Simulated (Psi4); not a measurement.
# CH3Br (bromomethane): B3LYP/6-31G(d) (Cartesian functions)

What is the vertical ionisation energy of CH3Br (bromomethane) at B3LYP/6-31G* (Cartesian functions)? 

Program for the calculation: Psi4 1.11.

1 further run of the same task is left out (set aside as unsound or not needed).

**Measured values to compare with.**

From NIST CCCBDB, for the gas: dipole moment 1.81 D.

The runs below are set against these values where they give the same quantity.

**1. Starting point**

CH3Br has 5 atoms, charge 0, and is taken as a singlet. As SMILES, `CBr`. Geometry: relaxed at PBE0-D4/def2-TZVP.

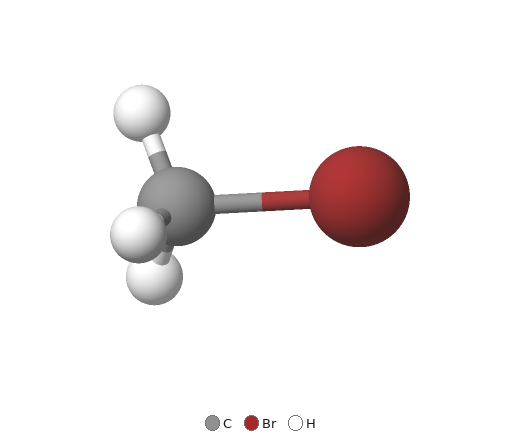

The structure, seen from a chosen angle (carbon grey, bromine red, hydrogen white).

**2. Energy and forces at B3LYP/6-31G(d) (Cartesian functions)**

Input file calc.in:

```
memory 1600 MB

molecule mol {
  0 1
  C
  Br 1 r2
  H 1 r3 2 a3
  H 1 r4 3 a4 2 d4
  H 1 r5 4 a5 3 d5

  r2 = 1.932518
  r3 = 1.086124
  a3 = 107.96889
  r4 = 1.086087
  a4 = 110.92702
  d4 = 118.1162
  r5 = 1.085947
  a5 = 110.92842
  d5 = -123.76017
  symmetry c1
}

set {
  basis                6-31G*
  puream               false
  e_convergence        1e-09
  d_convergence        1e-08
  scf_type             pk
  dft_radial_points    99
  dft_spherical_points 590
}

e_tot, wfn = gradient("b3lyp", return_wfn=True)
oeprop(wfn, "MAYER_INDICES", "DIPOLE", "QUADRUPOLE")
```

Command:

```bash
psi4 calc.in calc.out -n 1
```

calc.out:

```text
[...]
  Running in c1 symmetry.
[...]
  Nuclear repulsion =   89.459743713865976
[...]
  Multiplicity = 1
[...]
  Nalpha       = 22
  Nbeta        = 22
[...]
    Number of basis functions: 56
[...]
   @RKS iter   1: -2613.41812249539271   -1.41718e+00   2.93698e-02 ADIIS/DIIS
[...]
   @RKS iter  10: -2613.79517676897331    9.09495e-13   2.04461e-09 DIIS
[...]
    Orbital Energies [Eh]
    ---------------------
    Doubly Occupied:
       1A   -482.853490     2A    -62.511953     3A    -56.333144
       4A    -56.329298     5A    -56.329298     6A    -10.240774
       7A     -8.699112     8A     -6.529570     9A     -6.516248
      10A     -6.516247    11A     -2.623020    12A     -2.619194
      13A     -2.619194    14A     -2.608656    15A     -2.608656
      16A     -0.811146    17A     -0.674270    18A     -0.449763
      19A     -0.449736    20A     -0.390093    21A     -0.277810
      22A     -0.277807
[...]
  @RKS Final Energy: -2613.79517676897331
   => Energetics <=
    Nuclear Repulsion Energy =             89.4597437138659757
    One-Electron Energy =               -3812.6937623182670904
    Two-Electron Energy =                1188.1220108694053579
    DFT Exchange-Correlation Energy =     -78.6831690339772649
    Empirical Dispersion Energy =           0.0000000000000000
    VV10 Nonlocal Energy =                  0.0000000000000000
    Total Energy =                      -2613.7951767689733060
[...]
  -Total Gradient:
     Atom            X                  Y                   Z
    ------   -----------------  -----------------  -----------------
       1        0.000084832091    -0.000070743330     0.007562746264
       2       -0.000003611167     0.000002720135    -0.012149651941
       3       -0.000001299950    -0.001536242670     0.001517391975
       4        0.001352843457     0.000779759256     0.001523081543
       5       -0.001432692747     0.000824544486     0.001546191378
[...]
 Multipole Moments:
 ------------------------------------------------------------------------------------
     Multipole            Electronic (a.u.)      Nuclear  (a.u.)        Total (a.u.)
 ------------------------------------------------------------------------------------
 L = 1.  Multiply by 2.5417464519 to convert [e a0] to [Debye]
 Dipole X            :          0.0001961           -0.0002055           -0.0000094
 Dipole Y            :         -0.0001400            0.0001408            0.0000008
 Dipole Z            :          7.3823331           -8.1730850           -0.7907519
 Magnitude           :                                                    0.7907519
 L = 2.  Multiply by 1.3450342976 to convert [e a0^2] to [Debye ang]
 Quadrupole XX       :        -24.8450714            5.7163034          -19.1287680
 Quadrupole XY       :         -0.0002984            0.0002951           -0.0000032
[...]
```

It took 12 s on 1 thread of Intel Xeon Platinum 8259CL at 2.50GHz (Skylake/Cascade Lake), shared host; peak memory 0.59 GiB.

**3. The doublet cation**

Input file ch3br.xyz:

```xyz
5
CH3Br
C     -0.106300     0.123600     0.088400
Br     1.001100    -1.164400    -0.833200
H      0.516500     0.973700     0.351300
H     -0.506300    -0.354100     0.978000
H     -0.905000     0.421200    -0.584500
```

Input file calc.py:

```python
import psi4

psi4.set_memory(1600000000)
psi4.set_num_threads(1)
psi4.set_output_file('psi4.out', False)

with open('ch3br.xyz') as f:
    atoms = ''.join(f.readlines()[2:])
molecule = psi4.geometry('1 2\n' + atoms + 'symmetry c1\nno_reorient\nno_com')

psi4.set_options({
    'basis': '6-31G*',
    'reference': 'uks',
    'puream': False,
    'e_convergence': 1e-09,
    'd_convergence': 1e-08,
    'scf_type': 'pk',
    'dft_radial_points': 99,
    'dft_spherical_points': 590,
    'maxiter': 100,
})

result, w = psi4.gradient("B3LYP", return_wfn=True)
psi4.oeprop(w, "MAYER_INDICES", "MULLIKEN_CHARGES", "QUADRUPOLE")
print('gradient / Eh bohr^-1')
print(result.np.round(6))
print(f'energy = {w.energy():.10f} Eh')
for k, v in sorted(psi4.core.scalar_variables().items()):
    print(f'{k:45s} {v:18.10f}')
```

Command:

```bash
python calc.py
```

psi4.out (excerpt; [...] marks lines left out):

```text
[...]
  Running in c1 symmetry.
[...]
  Nuclear repulsion =   89.459743213779106
[...]
  Multiplicity = 2
[...]
  Nalpha       = 22
  Nbeta        = 21
[...]
    Number of basis functions: 56
[...]
   @UKS iter   1: -2613.11872658292395   -1.11778e+00   2.76385e-02 ADIIS/DIIS
[...]
   @UKS iter  39: -2613.40556435587223   -1.04592e-11   4.65123e-10 DIIS
[...]
   @S^2 Observed:                7.520317172E-01
[...]
  @UKS Final Energy: -2613.40556435587223
   => Energetics <=
    Nuclear Repulsion Energy =             89.4597432137791060
    One-Electron Energy =               -3798.2317987803462529
    Two-Electron Energy =                1173.7864307751358410
    DFT Exchange-Correlation Energy =     -78.4199395644406252
    Empirical Dispersion Energy =           0.0000000000000000
    VV10 Nonlocal Energy =                  0.0000000000000000
    Total Energy =                      -2613.4055643558717748
[...]
  -Total Gradient:
     Atom            X                  Y                   Z
    ------   -----------------  -----------------  -----------------
       1        0.014352839377    -0.005985048719     0.011255173474
       2       -0.003626815347     0.002812800154    -0.000017936999
       3       -0.009520605033    -0.003403718175    -0.005103936315
       4       -0.002387209222     0.005837078754    -0.009479135553
       5        0.001181679832     0.000739088008     0.003345878471
[...]
 Multipole Moments:
 ------------------------------------------------------------------------------------
     Multipole            Electronic (a.u.)      Nuclear  (a.u.)        Total (a.u.)
 ------------------------------------------------------------------------------------
 L = 1.  Multiply by 2.5417464519 to convert [e a0] to [Debye]
 Dipole X            :        -62.3985464           63.3169746            0.9184282
 Dipole Y            :         72.5973596          -73.6456507           -1.0482911
 Dipole Z            :         51.9771493          -52.6984145           -0.7212652
 Magnitude           :                                                    1.5692826
 L = 2.  Multiply by 1.3450342976 to convert [e a0^2] to [Debye ang]
 Quadrupole XX       :       -143.8283600          130.2973618          -13.5309982
 Quadrupole XY       :        142.7053635         -144.9018498           -2.1964864
[...]
  Mulliken Charges: (a.u.)
   Center  Symbol    Alpha    Beta     Spin     Total
[...]
```

On the terminal:

```text
gradient / Eh bohr^-1
[[ 1.4353e-02 -5.9850e-03  1.1255e-02]
 [-3.6270e-03  2.8130e-03 -1.8000e-05]
 [-9.5210e-03 -3.4040e-03 -5.1040e-03]
 [-2.3870e-03  5.8370e-03 -9.4790e-03]
 [ 1.1820e-03  7.3900e-04  3.3460e-03]]
energy = -2613.4055643559 Eh
CURRENT ENERGY                                  -2613.4055643559
CURRENT REFERENCE ENERGY                        -2613.4055643559
DD SOLVATION ENERGY                                 0.0000000000
DFT FUNCTIONAL TOTAL ENERGY                     -2613.4055643559
DFT TOTAL ENERGY                                -2613.4055643559
DFT VV10 ENERGY                                     0.0000000000
DFT XC ENERGY                                     -78.4199395644
GRID ELECTRONS ALPHA                               21.9999999777
GRID ELECTRONS BETA                                20.9999999816
GRID ELECTRONS TOTAL                               42.9999999593
NUCLEAR REPULSION ENERGY                           89.4597432138
ONE-ELECTRON ENERGY                             -3798.2317987803
PCM POLARIZATION ENERGY                             0.0000000000
PE ENERGY                                           0.0000000000
SCF ITERATION ENERGY                            -2613.4055643559
SCF ITERATIONS                                     39.0000000000
SCF TOTAL ENERGY                                -2613.4055643559
TWO-ELECTRON ENERGY                              1173.7864307751
XC GRID RADIAL POINTS                              99.0000000000
XC GRID SPHERICAL POINTS                          590.0000000000
XC GRID TOTAL POINTS                           275893.0000000000
```

Run time: 44 s. Hardware: 1 thread of Intel Xeon Platinum 8259CL at 2.50GHz (Skylake/Cascade Lake), shared host; peak memory 0.58 GiB.

**4. What came out**

At B3LYP/6-31G* (Cartesian functions):

| quantity | value |
| --- | --- |
| singlet CH3Br: total energy | -2613.79518 Eh |
| singlet CH3Br: dipole moment | 2.01 D |
| singlet CH3Br: HOMO energy | -7.56 eV |
| singlet CH3Br: LUMO energy | 0.07 eV |
| singlet CH3Br: HOMO–LUMO gap | 7.63 eV |
| singlet CH3Br: largest force on an atom | 0.625 eV/Å |
| doublet cation: total energy | -2613.40556 Eh |
| doublet cation: HOMO energy (highest over α and β) | -15.53 eV |
| doublet cation: LUMO energy (lowest over α and β) | -13.63 eV |
| doublet cation: ⟨S²⟩ | 0.752 |
| doublet cation: largest force on an atom | 0.987 eV/Å |
| vertical ionisation energy (to the doublet cation) | 10.602 eV |

The vertical ionisation energy comes to 10.60 eV (244 kcal/mol). The largest force (singlet CH3Br) is 0.62 eV/Å: the shape isn't a stationary point for this species at this level. −ε(HOMO) before ionisation, 7.56 eV, is 3.04 eV below this ionisation energy. At B3LYP/6-31G*: Experiment gives 1.81 D for the dipole moment (NIST CCCBDB), so the computed value is 0.20 D (11 %) too high.
